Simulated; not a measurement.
# Spin-resolved density of states of VCl₂O

VCl₂O (space group Immm, No. 71), a = 3.518 Å, b = 3.642 Å and c = 13.089 Å. Calculated with the r²SCAN+U functional (a plane-wave cutoff of 500 eV and 10 × 10 × 10 k-points); the density of states was taken on 16 × 16 × 16 k-points. An effective U acts on V d (1.6 eV). Moments: V 0.9 μB and O −0.2 μB, where a minus sign marks those against the net moment. Other orders can lie lower.

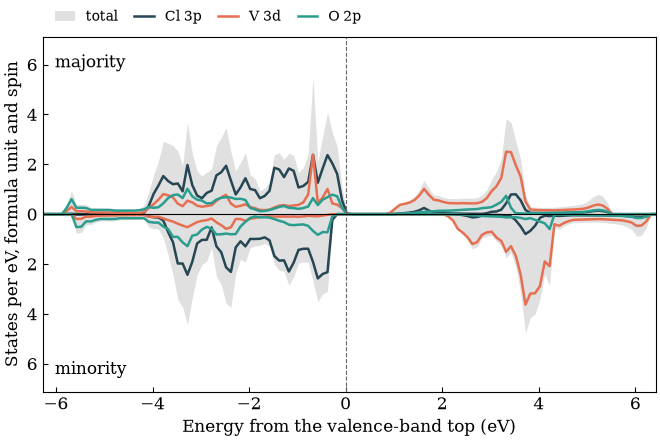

The net spin moment, the surplus of filled majority states, is 1.00 μB per formula unit. The gap is 0.9 eV wide, both spins counted. Averaged over filled and empty states, the V 3d states of the two spins are centred at 0.4 and 2.2 eV, an exchange splitting of 1.8 eV, to which U adds.

Whether VCl₂O takes this structure at room conditions isn't tested here.

The run (SCF, fields at the nuclei and DOS, r2SCAN+U, spin-polarised, VCl2O, 4 atoms, k-mesh 10×10×10, cutoff 500 eV, dense mesh 16×16×16) took 2.9 min on 2 threads of Arm Neoverse V2, shared host.
